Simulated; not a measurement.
# P2W (Cmc2_1): electron–phonon coupling and resistivity, part 2 of 3

Question: is the lattice of P2W (Cmc2_1) stable, and if so, what are its coupling constant and resistivity?

DFT PBEsol, scalar-relativistic, plane waves, PAW; PAW set soft_1.

So far. Step 2 (Relaxing cell and atoms): The largest force is now 8.7e-4 eV/Å and the largest stress component 0.0082 GPa. Step 3 (Tight relaxation): The largest force is now 2.4e-4 eV/Å and the largest stress component 0.0037 GPa, small enough for phonons. The relaxed cell has a, b, c = 3.151, 11.137, 4.951 Å (conventional setting).

**4. Phonons by linear response: q 2×2×2, k 6×6×4**

Couplings are defined for a stable lattice alone, so phonons come first.

File input.yaml:

```yaml
crystal:
  lattice:
    - [1.5753813543, -5.5683670626, 0.0]
    - [1.5753813543, 5.5683670626, 0.0]
    - [0.0, 0.0, 4.9513863041]
  atoms:
    - { symbol: P, position: [0.570115725, 0.429884275, 0.1173008883] }
    - { symbol: P, position: [0.429884275, 0.570115725, 0.6173008883] }
    - { symbol: P, position: [0.7030468207, 0.2969531793, 0.7993096439] }
    - { symbol: P, position: [0.2969531793, 0.7030468207, 0.2993096439] }
    - { symbol: W, position: [0.906782156, 0.093217844, 0.0003894677] }
    - { symbol: W, position: [0.093217844, 0.906782156, 0.5003894677] }
kpoints:
  mp_grid: { grid: [6, 6, 4] }
hamiltonian:
  xc: pbesol
  pseudopotentials: { kind: paw, paw: { folder: soft_1 }, xc_functional: pbe }
scf:
  occupations: { method: methfessel_paxton, width: 0.2 }
output:
  eigenvalues: true
phonons:
  method: dfpt
  qmesh: [2, 2, 2]
  temperatures: { t_max: 1000, t_step: 50 }
  qpath:
    path:
      - [[0.0, 0.0, 0.0], [-0.5, 0.5, 0.0]]
      - [[0.0, 0.0, 0.0], [0.0, 0.0, 0.5]]
    npoints: 6
```

The run is started by

```
$ dft run input.yaml --threads 16 --pin off --max-ram 92160MiB --backend cuda --events-out ev --progress --plain --runs-dir out --max-vram 78GiB
```

Numbers of over 12 decimals in the logs are rounded to 6 here.

The program printed:

```text
Warning: phonons: the dynamical matrix that this run interpolates holds no multipole term above the dipole-dipole one, and a site of this crystal is no centre of inversion, so its interpolated transverse optical and acoustic branches and sound speeds can stay off near Gamma, and the density of states and the thermodynamics with them. What a run solves at a wave vector of phonons.qpoints, Gamma apart, where the deck admits one, is free of this, and under fd what a larger phonons.supercell samples
[...]
Crystal: 6 atoms, lattice volume = 86.870 Å³
Basis set: ecut = 420 eV, 1723 PW (Γ), exchange–correlation on 80×80×72 points (8 copies of the dense FFT grid, shifted against one another)
Bands: 30, of which v1, the nominal top of the filled ones, is band 24 counted from 1 (23 counted from 0)
Symmetry: 4 space group operations
k-points: 39 of 144 (time reversal used)
[...]
SCF iter   1: F=—  HF=-23478.783279 eV  |F-HF|=—  |Δ(HF+E_count)|=         —  Δρ=5.11e-2  dr2=1.70e0  ethr=3.10e-3  ⟨swp⟩=6.6  Hψ=5931  notcnv=0
[...]
SCF iter   2: F=—  HF=-23478.405087 eV  |F-HF|=—  |Δ(HF+E_count)|=   3.78e-1  S|Δr|=    0.00e0  Δρ=2.90e-2  dr2=5.36e-1  ethr=3.10e-3  ⟨swp⟩=2.0  Hψ=1686  notcnv=0
[...]
SCF iter  10: F=-23478.226971 eV  HF=-23478.226971 eV  |F-HF|=1.46e-11  |Δ(HF+E_count)|=  1.46e-11  S|Δr|=    0.00e0  Δρ=4.44e-8  dr2=2.33e-12  ethr=1.00e-12  ⟨swp⟩=6.3  Hψ=5576  notcnv=0
SCF 1 converged in 10 iterations: F = -23478.226971 eV  dr2 = 2.33e-12
[...]
SCF iter   1: F=—  HF=-23478.226930 eV  |F-HF|=—  |Δ(HF+E_count)|=         —  Δρ=1.07e-6  dr2=8.44e-10  ethr=6.42e-8  ⟨swp⟩=4.0  Hψ=9250  notcnv=0
eigensolver tolerance schedule: the retry pair's looser diagonalisation over-reported the residual by 36529.84 of it (diagonalisation noise at 3.11 of the residual, at the tolerance the schedule requests for it); recorded, not acted on — ethr = c·dr2/N_el stays at c = 1.0e-1
[...]
SCF iter   2: F=—  HF=-23478.226971 eV  |F-HF|=—  |Δ(HF+E_count)|=   4.08e-5  S|Δr|=    0.00e0  Δρ=4.58e-7  dr2=1.44e-10  ethr=1.76e-12  ⟨swp⟩=3.8  Hψ=2943  notcnv=0
[...]
SCF iter   4: F=-23478.226971 eV  HF=-23478.226971 eV  |F-HF|=7.28e-12  |Δ(HF+E_count)|=  2.18e-11  S|Δr|=    0.00e0  Δρ=8.67e-8  dr2=5.58e-12  ethr=1.00e-12  ⟨swp⟩=3.2  Hψ=3850  notcnv=0
SCF 2 converged in 4 iterations: F = -23478.226971 eV  dr2 = 5.58e-12
phonons: the bands overlap, so this run is a metal and interpolates without the dipole-dipole term. If the crystal is really an insulator or semiconductor, its LO-TO splitting is missing
[...]
NSCF: frozen V_eff on 39 k-points, pencils in batches of 32, up to order 120
[...]
NSCF: frozen V_eff on 39 k-points
[...]
DFPT response loops at q = (0, 0, 0) (fractional): preconditioner auto → Kerker (q_TF=auto, 2.471 Å⁻¹) (partly filled bands, converged f_vac=0.000); β = 1.00, the filter's whole step (`scf.mixing.beta` (0.50) is not read by the response loops under this deck's `scf.mixing.preconditioner`; to damp them name `kerker` or `kerker_dos`, under which they read `scf.mixing.beta`, and type it under 1.00, their step now; both keys bind the ground state too); Anderson in place of MSR1; while a model of the screening serves, it and β = 1 on shorter waves in the place of filter and β
[...]
SCF converged after 10 iterations
Stability not checked: this state was not tested for a lower state beside it, because cold or Methfessel-Paxton smearing, or corrected tetrahedra, fill the levels in a way that the test cannot read (fill_not_monotonic; see scf.lower_state_search)
Free energy (F): -23478.226971 eV
[...]
Internal energy: -23478.224417 eV  (E = F + TS)
E sigma→0 (E₀):  -23478.226333 eV
Entropy (-TS):   -0.002554 eV (-0.426 meV/atom)
Fermi energy:    15.553087 eV
[...]
--- Band table (eV; the first three rows and the last of 39) ---
  k-point 0: bands = [... 20 lower, 13.3461, 13.9556, 14.2472, 14.6049, 15.7935, 16.8446, 16.8530, 17.5172, ... 2 higher]
  k-point 1: bands = [... 20 lower, 14.0759, 14.2123, 14.2996, 15.1836, 16.0851, 16.8090, 17.1012, 18.0427, ... 2 higher]
  k-point 2: bands = [... 20 lower, 14.3497, 14.3497, 15.3174, 15.3174, 16.4792, 16.4792, 17.4799, 17.4799, ... 2 higher]
  k-point 38: bands = [... 20 lower, 13.7197, 13.7197, 14.3434, 14.3434, 16.5129, 16.5129, 18.3121, 18.3121, ... 2 higher]
--- Phonons (Γ-DFPT): 9 representative perturbations + reference (Σ response iterations 36) ---
  ASR residual: 1.061e-5 → 0.000e0 eV/Å²; symmetrization residual: 3.838e-10 eV/Å²
  ASR residual per site (eV/Å²): 1.06e-5 1.06e-5 7.35e-6 7.35e-6 4.11e-6 4.11e-6
  Γ frequencies (cm⁻¹): 0.00 0.00 0.00 162.25 171.63 172.13 255.27 255.52 280.77 285.17 289.52 325.58 347.95 362.22 393.86 445.06 507.64 536.82
--- Phonons (arbitrary-q DFPT): 6 irreducible q on the 2×2×2 mesh ---
  q = [0.0000, 0.0000, 0.0000] (star 1, of the zone-centre solve; hermiticity 3.61e-11, symmetrization 3.75e-14): -0.00 0.00 0.00 162.25 171.63 172.13 255.27 255.52 280.77 285.17 289.52 325.58 347.95 362.22 393.86 445.06 507.64 536.82
  q = [0.0000, 0.0000, -0.5000] (star 1, 9 solved perturbations in 423 linear systems a pass and spin channel, the states on 39 of 144 k-point pairs; hermiticity 7.36e-11, symmetrization 1.66e-14): 119.30 119.30 125.04 125.04 158.69 158.69 258.17 258.17 272.21 272.21 299.11 299.11 365.33 365.33 421.43 421.43 542.52 542.52
[...]
sum rule: each row above includes the acoustic sum rule's correction from the zone centre's row sums; it moved no ω² by more than (0.32 cm⁻¹)²
  mesh force constants: q→R imaginary residual 0.00e0; ASR residual 1.061e-5 → 0.000e0 eV/Å²; symmetrization residual 8.882e-16 eV/Å²
  interpolated dispersion: 14 rows × 18 modes
  density of states and harmonic sums: on the 20×20×14 q-mesh, interpolated from the force constants of a 2×2×2 supercell (no non-analytic term)
  largest difference from the sums on the solved wave vectors: F 7.12e-2 eV, S 1.03e-4 and C_V 3.23e-5 eV/K
  zero-point energy: 0.323302 eV/cell   skipped modes (ω ≤ 0): 3   left out of the sums: 2.98e-5 of the cell's modes: C_V's classical limit lies that fraction below 3 k_B per atom; for a crystal, a wire or a layer, F and S can be off by more, and a phonons.interpolated_qmesh denser along its periods is the remedy for the sampling
```

The job ended after 4.5 s (1 × NVIDIA GB200 with 16 threads of Arm Neoverse V2, shared host; peak memory 1.8 GiB).

Numbers from this step:

| Item | Value |
| --- | --- |
| zero point energy | 0.3233 eV/cell |
| share of imaginary modes | 0 |
| highest frequency on the path or at a solved wavevector | 544.6 cm⁻¹ |
| Debye temperature (second moment) | 585 K |

Solved on the 2×2×2 mesh alone; all other wavevectors are interpolated. Phonon branches along the path, in cm⁻¹:

```csv
point,branch 1,branch 2,branch 3,branch 4,branch 15,branch 16,branch 17,branch 18
Γ,0,0,0,162,394,445,508,537
Y,91,105,130,136,416,421,514,534
jump to Γ,0,0,0,162,394,445,508,537
Z,119,119,125,125,421,421,542,542
```

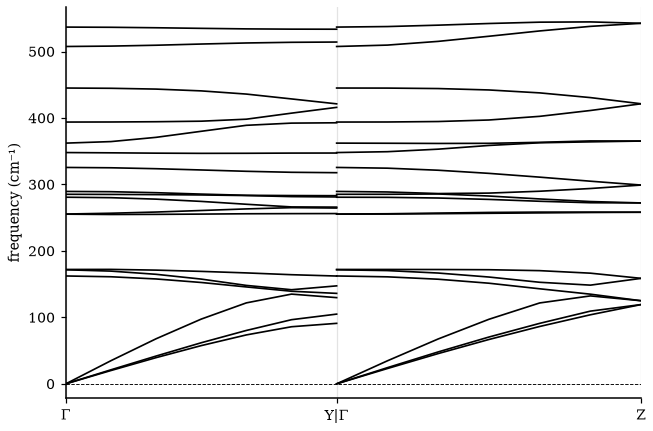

Phonon branches along the path.

Among the solved wavevectors the lowest mode, translations apart, is 91 cm⁻¹, so these are real on this k mesh.

**5. Electron–phonon run: q 2×2×2, k 8×8×4, scattering 12×12×8**

Phonons, couplings and the Boltzmann equation in one run.

input.yaml, as its differences from that of step 4:

```diff
@@ -13,3 +13,3 @@
 kpoints:
-  mp_grid: { grid: [6, 6, 4] }
+  mp_grid: { grid: [8, 8, 4] }
 hamiltonian:
@@ -30 +30,5 @@
     npoints: 6
+  electrical_resistivity:
+    mesh: [12, 12, 8]
+    temperatures: [20.0, 50.0, 80.0, 100.0, 150.0, 200.0, 273.0, 300.0, 400.0, 500.0, 600.0, 800.0]
+  superconductivity: { mesh: [12, 12, 8] }
```

The program printed:

```text
[...]
Crystal: 6 atoms, lattice volume = 86.870 Å³
Basis set: ecut = 420 eV, 1723 PW (Γ), exchange–correlation on 80×80×72 points (8 copies of the dense FFT grid, shifted against one another)
Bands: 30, of which v1, the nominal top of the filled ones, is band 24 counted from 1 (23 counted from 0)
Symmetry: 4 space group operations
k-points: 63 of 256 (time reversal used)
[...]
SCF iter   1: F=—  HF=-23478.802556 eV  |F-HF|=—  |Δ(HF+E_count)|=         —  Δρ=5.12e-2  dr2=1.70e0  ethr=3.10e-3  ⟨swp⟩=6.4  Hψ=9209  notcnv=0
[...]
SCF iter   3: F=—  HF=-23478.251265 eV  |F-HF|=—  |Δ(HF+E_count)|=   1.73e-1  S|Δr|=    0.00e0  Δρ=4.78e-3  dr2=2.77e-2  ethr=1.12e-3  ⟨swp⟩=2.6  Hψ=3235  notcnv=0
[...]
SCF iter   9: F=-23478.245061 eV  HF=-23478.245061 eV  |F-HF|=7.28e-12  |Δ(HF+E_count)|=  5.09e-11  S|Δr|=    0.00e0  Δρ=1.04e-7  dr2=8.76e-12  ethr=1.00e-12  ⟨swp⟩=5.0  Hψ=10438  notcnv=0
SCF 1 converged in 9 iterations: F = -23478.245061 eV  dr2 = 8.76e-12
[...]
SCF iter   1: F=—  HF=-23478.244984 eV  |F-HF|=—  |Δ(HF+E_count)|=         —  Δρ=9.51e-7  dr2=7.50e-10  ethr=1.32e-7  ⟨swp⟩=3.7  Hψ=14602  notcnv=0
[...]
SCF 2 converged in 4 iterations: F = -23478.245061 eV  dr2 = 3.92e-13
[...]
SCF 3 converged in 9 iterations: F = -23478.245061 eV  dr2 = 8.80e-12
[...]
SCF converged after 9 iterations
[...]
Hall coefficient in a weak field at 50 K (a third of the trace): -2.353e-9 m³/C (as a tensor it moves by 8.5 % between the two finest meshes); by each state's relaxation time: -2.394e-9 m³/C; by a constant relaxation time: -1.839e-9 m³/C
  mean free path at 80 K (of a tensor a third of its trace): 226 nm by what each carries, 155 by the Fermi surface alone
[...]
the resistivity times a path that all electrons share, by the Fermi surface of the deck's mesh alone (a third of the trace): 4.823e-15 Ω·m²
  not converged in the mesh (λ; λ_tr; the resistivity at 20 K by 57.75 %; the resistivity at 50 K by 2.88 %; the resistivity at 80 K by 16.72 %; the resistivity at 100 K by 21.03 %; the resistivity at 150 K by 25.43 %; the resistivity at 200 K by 27.67 %; the resistivity at 273 K by 30.11 %; the resistivity at 300 K by 30.88 %; the resistivity at 400 K by 33.36 %; the resistivity at 500 K by 35.34 %; the resistivity  [...]
  vibrations of 8 cells: unjudged by the run; compare a larger repeat
  the changes of the potential over all sites missed a rigid shift's by 0.00 % (the site terms' by 0.00 %)
  between the force constants' wavevectors the phonons are obtained by Fourier interpolation alone: along a vector of fewer than three repeats the shortest translation of the supercell is 6.302 Å, and under 7.500 Å the phonon self-energy is left out by default: enlarge phonons.supercell (under dfpt, phonons.qmesh)
--- Superconductivity: potentials and phonons of a 2×2×2 supercell ---
           mesh         λ    ħω_log (meV)  μ* declared at (meV)
        12×12×8    0.1819          26.434               32.920
          6×6×4    0.1675          28.775               34.623
  λ by the species' shares of the modes' patterns: P 0.0938, W 0.0881
  with the Fermi level up to 67.7 meV (the hardest mode) off, states and modes as they are: density of states 0.5679 to 0.6368 /eV of one spin and cell, λ 0.1720 to 0.2069
  transition temperature on the deck's mesh (K), isotropic and anisotropic, restricted to the Fermi surface (FSR) and over the full bandwidth (FBW), and the last with the density of states resolved in a narrower window:
        μ*   McMillan   Allen–Dynes      iso. FSR      iso. FBW    aniso. FSR    aniso. FBW  narrow window
      0.08      0.000         0.000    none_found    none_found    none_found    none_found     none_found
      0.10      0.000         0.000    none_found    none_found    none_found    none_found     none_found
      0.12      0.000         0.000    none_found    none_found    none_found    none_found     none_found
      0.13      0.000         0.000    none_found    none_found    none_found    none_found     none_found
      0.14      0.000         0.000    none_found    none_found    none_found    none_found     none_found
      0.16      0.000         0.000    none_found    none_found    none_found    none_found     none_found
      0.20          -             -    none_found    none_found    none_found    none_found     none_found
  none_found: no transition down to 0.1 K
  isotope coefficients −∂ln Tc/∂ln M under μ* = 0.13, the force constants as they are, of the isotropic transitions restricted to the Fermi surface and over the full bandwidth: P - and -, W - and -
  not converged in the mesh (λ): between neighbouring meshes, the two finest first, λ moves by 7.95 % and the anisotropic transition temperature over the full bandwidth at μ* = 0.13 by nothing (neither mesh has one); converged means that the two finest part by at most 2.00 % and 5.00 %
  vibrations of 8 cells: unjudged by the run; compare a larger repeat
[...]
```

It took 26 s on 1 × NVIDIA GB200 with 16 threads; peak memory 2.2 GiB.

This step gave:

```yaml
zero_point_energy: 0.3245 eV/cell
highest_frequency_on_the_path_or_at_a_solved_wavevector: 546 cm⁻¹
debye_temperature_second_moment: 587 K
resistivity_at_300_k: 39.3 μΩ cm, mean of the axes
coupling_constant_lambda: 0.1819
density_of_states_at_the_fermi_level: 0.5775 states/eV a spin and cell
log_mean_phonon_energy_omega_log: 26.43 meV
transport_coupling_constant_lambda_tr: 0.1935, 0.1823, 0.1695 (xx, yy, zz)
drude_plasma_energy: 2.321, 1.838, 2.66 eV (xx, yy, zz)
resistivity_times_mean_free_path: 38.14, 77.43, 29.12 × 10⁻¹⁶ Ω m² (xx, yy, zz)
second_moment_phonon_energy_omega: 32.92 meV
```

Resistivity, by row:

```csv
T (K),ρ_xx (μΩ cm),ρ_yy,ρ_zz,"ρ by Ziman's lowest order, mean","ρ by relaxation times, mean",within 2 % of the coarser mesh
20,0.01281,0.01646,0.007184,0.0224,0.0181,no
50,0.695,0.9235,0.4466,1.01,0.7487,no
80,3.029,4.11,1.927,3.827,3.123,no
100,5.351,7.414,3.416,6.477,5.498,no
150,12.77,18.43,8.254,14.56,13.18,no
200,21.07,31.07,13.72,23.32,21.84,no
273,33.11,49.44,21.66,35.95,34.4,no
300,37.43,55.96,24.51,40.47,38.88,no
400,52.74,78.46,34.66,56.42,54.58,no
500,67.1,98.39,44.27,71.19,68.97,no
600,80.67,116.1,53.48,84.95,82.25,no
800,106.1,146.7,71.18,110.4,106.5,no
```

By its own test the run is not converged in the mesh. λ = 0.182 and 39.3 μΩ cm at 300 K. The run's own test puts 31 % between its two finest meshes on the component of the resistivity at 300 K that moves most, so it is not converged.

**6. Resistivity: q 3×3×2, k 9×9×6, scattering 16×16×8**

The next rung changes the q mesh, which sets the reach of the force constants and couplings; the k mesh of the density and its response; the scattering mesh, which samples the Fermi surface.

input.yaml, as its differences from that of step 5:

```diff
@@ -13,3 +13,3 @@
 kpoints:
-  mp_grid: { grid: [8, 8, 4] }
+  mp_grid: { grid: [9, 9, 6] }
 hamiltonian:
@@ -23,3 +23,3 @@
   method: dfpt
-  qmesh: [2, 2, 2]
+  qmesh: [3, 3, 2]
   temperatures: { t_max: 1000, t_step: 50 }
@@ -31,4 +31,4 @@
   electrical_resistivity:
-    mesh: [12, 12, 8]
+    mesh: [16, 16, 8]
     temperatures: [20.0, 50.0, 80.0, 100.0, 150.0, 200.0, 273.0, 300.0, 400.0, 500.0, 600.0, 800.0]
-  superconductivity: { mesh: [12, 12, 8] }
+  superconductivity: { mesh: [16, 16, 8] }
```

The program printed:

```text
[...]
Crystal: 6 atoms, lattice volume = 86.870 Å³
Basis set: ecut = 420 eV, 1723 PW (Γ), exchange–correlation on 80×80×72 points (8 copies of the dense FFT grid, shifted against one another)
Bands: 30, of which v1, the nominal top of the filled ones, is band 24 counted from 1 (23 counted from 0)
Symmetry: 4 space group operations
k-points: 100 of 486 (time reversal used)
[...]
0.13      0.000         0.000    none_found    none_found    none_found    none_found     none_found
      0.14      0.000         0.000    none_found    none_found    none_found    none_found     none_found
      0.16      0.000         0.000    none_found    none_found    none_found    none_found     none_found
      0.20          -             -    none_found    none_found    none_found    none_found     none_found
  none_found: no transition down to 0.1 K
[...]
vibrations of 18 cells: unjudged by the run; compare a larger repeat
[...]
[key lines of the parts left out:]
SCF converged after 10 iterations
```

It took 92 s on 1 × NVIDIA GB200 with 16 threads; peak memory 5.9 GiB; 9.8 min of CPU time.

Numbers from this step:

```yaml
zero_point_energy: 0.3237 eV/cell
highest_frequency_on_the_path_or_at_a_solved_wavevector: 545 cm⁻¹
debye_temperature_second_moment: 586 K
resistivity_at_300_k: 37.96 μΩ cm, mean of the axes
coupling_constant_lambda: 0.1934
density_of_states_at_the_fermi_level: 0.5882 states/eV a spin and cell
log_mean_phonon_energy_omega_log: 25.85 meV
transport_coupling_constant_lambda_tr: 0.1996, 0.1931, 0.1764 (xx, yy, zz)
drude_plasma_energy: 2.334, 1.93, 2.701 eV (xx, yy, zz)
resistivity_times_mean_free_path: 38.48, 77.41, 28.73 × 10⁻¹⁶ Ω m² (xx, yy, zz)
second_moment_phonon_energy_omega: 32.28 meV
```

Some points of the scattering mesh along the symmetry lines, up to three branches each (those of largest λ), at most 39 rows; the frequencies are those of the scattering step, which can differ from the solved and plainly interpolated ones; single rows converge slowly. Mode couplings:

```csv
q1,q2,q3,branch,ħω (meV),λ_q,half width (meV)
-0.1875,0.1875,0,6,21.4,0.161,0.137
-0.1875,0.1875,0,10,35.5,0.119,0.277
-0.1875,0.1875,0,14,46.43,0.0846,0.337
-0.3125,0.3125,0,3,14.17,0.158,0.0586
-0.3125,0.3125,0,4,18.58,0.0763,0.0487
-0.3125,0.3125,0,6,20.71,0.207,0.164
-0.5,0.5,0,2,13.06,0.0571,0.018
-0.5,0.5,0,5,17.44,0.591,0.332
-0.5,0.5,0,9,33.18,0.048,0.0978
0,0,0.125,6,21.48,0.061,0.052
0,0,0.125,9,35.11,0.0279,0.0636
0,0,0.125,13,44.36,0.0377,0.137
0,0,0.5,3,15.58,0.00657,0.00295
0,0,0.5,4,15.58,0.00657,0.00295
0,0,0.5,13,45.45,0.00148,0.00566
```

The self-energy step met imaginary modes, so this run fell back to plain Fourier phonons and is not comparable with runs that kept it. By its own test the run is not converged in the mesh. λ = 0.193 and 38.0 μΩ cm at 300 K, against 0.182 and 39.3 in the run with q 2×2×2, k 8×8×4, scattering 12×12×8 (+6.3 % and -3.4 %). The run's own test puts 9 % between its two finest meshes on the component of the resistivity at 300 K that moves most, more than that change. By the run's own test λ moves by 23 % between its two finest scattering meshes.

(Part 2 of 3 ends here.)

[Logs are printed without paths, hosts, clocks, repeated set-up lines and the standing remarks that a program may print on its own settings, such as how far it seeks lower states.]

[Hosts, paths, dates, database ids (printed as entryN), source tags and the programs' standing remarks are cut or masked in the printed files.]
